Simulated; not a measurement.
# Pt: a relaxation, part 2 of 2

Aim: relax the cell and atoms of Pt.

DFT PBEsol, scalar-relativistic, plane waves, PAW. The steps go on from the part before.

## Step 4: The relaxation

This is Pt in the hcp structure; at room conditions it is fcc.

The input, input.yaml:

```yaml
crystal:
  lattice:
    - [2.7257420465, 0.0, 0.0]
    - [-1.3628710232, 2.3605618564, 0.0]
    - [0.0, 0.0, 4.7090717748]
  atoms:
    - { symbol: Pt, position: [0.6666666667, 0.3333333333, 0.75] }
    - { symbol: Pt, position: [0.3333333333, 0.6666666667, 0.25] }
basis:
  ecutwfc: 420
kpoints:
  mp_grid: { grid: [18, 18, 10] }
hamiltonian:
  xc: pbesol
scf:
  occupations: { method: gaussian, width: 0.1 }
output:
  forces: true
  stress: true
  eigenvalues: true
  write_density: true
  write_potential: true
  elf: true
  volumetric_format: npy
relax:
  adjacent_minimum: "off"
  f_tol: 0.005
  max_steps: 80
  cell: { stress_tol: 0.05 }
```

Started as:

```console
dft run input.yaml --threads 1 --pin off --max-ram 2560MiB --backend cpu --events-out ev --progress --plain --runs-dir out
```

Log, shortened:

```text
Warning: RAYON_NUM_THREADS=1 ignored (pool sized by the plan → 1); use --threads N
[...]
Pseudopotentials: kind: paw
Pseudopotential: Pt, paw, valence charge 18, recommended cutoff 420 eV (normal), Pt.paw
Functional definition: PBEsol
[...]
Crystal: 2 atoms, lattice volume = 30.299 Å³
Basis set: ecut = 420 eV, 597 PW (Γ), exchange–correlation on 40×40×64 points (8 copies of the dense FFT grid, shifted against one another)
Bands: 22, of which v1, the nominal top of the filled ones, is band 18 counted from 1 (17 counted from 0)
Symmetry: 24 space group operations
Space group: P63/mmc (ITA 194), of the structure as read, at distance tolerance 3.1e-5 Å
k-points: 222 of 3240
[...]
SCF iter   1: F=—  HF=-24767.525309 eV  |F-HF|=—  |Δ(HF+E_count)|=         —  Δρ=1.03e-2  dr2=1.88e-2  ethr=1.77e-3  ⟨swp⟩=4.9  Hψ=18925  notcnv=0
[...]
  atom   1  Pt    -0.00000000    -0.00000000    -0.00000000
  atom   2  Pt     0.00000000     0.00000000     0.00000000
[...]
--- Stress (GPa, compression-positive) ---
        0.007415       0.000000      -0.000000
        0.000000       0.007415      -0.000000
       -0.000000      -0.000000      -0.008960
  P = ⅓ Tr σ = 0.0020 GPa (0.020 kbar)
--- Band table (eV; the first three rows and the last of 222) ---
[... band rows left out ...]
[...]
--- Relaxed structure (3 steps of the walk, 2 accepted, 1 SCFs on fresh bases) ---
  F+E_penalty+E_count = -24767.52202770 eV   max|allowed force component| = 6.939e-17 eV/Å   (the final SCF, on the basis selected at the relaxed cell)
  cell:  # Å, volume = 30.2722 Å³
    - [2.7251696197053277, -2.8861425507244903e-11, 4.4903702841863775e-34]
    - [-1.3625848098276692, 2.3600661203008224, 6.713959118492772e-35]
    - [7.757695190242843e-34, 3.878847595121421e-34, 4.706805634701414]
  atoms:
    - { symbol: Pt, position: [0.6666666666666667, 0.3333333333333334, 0.7499999999999999] }
    - { symbol: Pt, position: [0.33333333333333337, 0.6666666666666666, 0.25] }
```

It took 45 s on 1 thread of Arm Neoverse N1, shared host; peak memory 0.4 GiB.

Step by step:

| step | E - E(step 1) (eV/cell) | largest force component (eV/Å) | pressure (GPa) | volume (Å³) |
| --- | --- | --- | --- | --- |
| 1 | 0.0000 | 0.0000 | -0.25 | 30.30 |
| 2 | 0.0000 | 0.0000 | 0.49 | 30.22 |
| 3 | 0.0000 | 0.0000 | 0.00 | 30.27 |
| 4 | 0.0000 | 0.0000 | 0.00 | 30.27 |

Step 1 is the start. Step 4 repeats the geometry before it on a plane-wave basis chosen anew for that cell, so its energy need not be comparable with the rows above. Step 2 was tried and not accepted.

|  | before | after | change |
| --- | --- | --- | --- |
| a (Å) | 2.726 | 2.725 | 0.0 % |
| b (Å) | 2.726 | 2.725 | 0.0 % |
| c (Å) | 4.709 | 4.707 | 0.0 % |
| volume (Å³/atom) | 15.15 | 15.14 | -0.1 % |
| shortest distance (Å) | 2.726 | 2.725 | 0.0 % |
| space group (0.01 Å) | P6_3/mmc | P6_3/mmc | same |

The run keeps the 24 symmetry operations of the start, so it could not have lowered the symmetry.

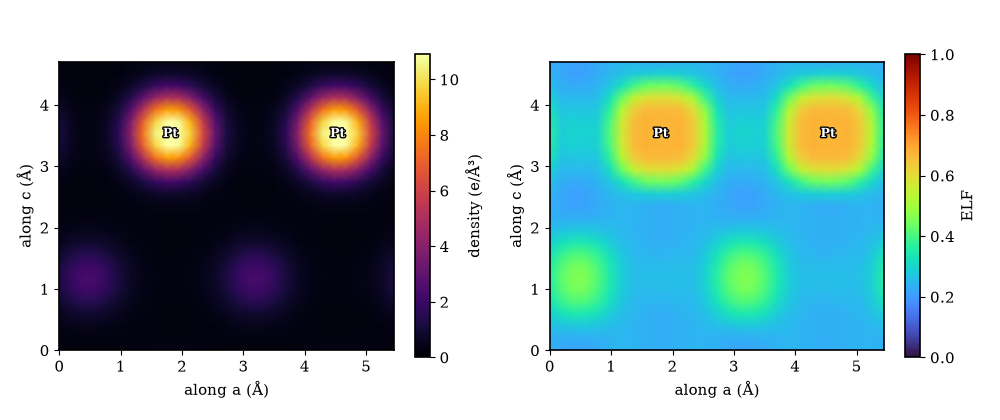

Density (left) and ELF (right) in a lattice plane of the grid's cell (edges 2.73 and 4.71 Å, at 0.333 of the third edge), which holds Pt. Only atoms in the plane are labelled. Both are smooth fields of the valence electrons: close to the nuclei they are not physical.

## Step 5: Outcome

The summary covers parts 1 to 2. Changes of volume or cell count from the first structure of part 1.

| quantity | value |
| --- | --- |
| relaxed cell | a = 2.725 Å, b = 2.725 Å, c = 4.707 Å, α = 90.00°, β = 90.00°, γ = 120.00° |
| space group (0.01 Å) | P6_3/mmc (No. 194) |
| volume | 15.14 Å³/atom |
| gap on the mesh | none (metal) |

**Reading.** Relaxation lowered the volume by 4.3 %. The runs treat Pt without spin-orbit coupling.
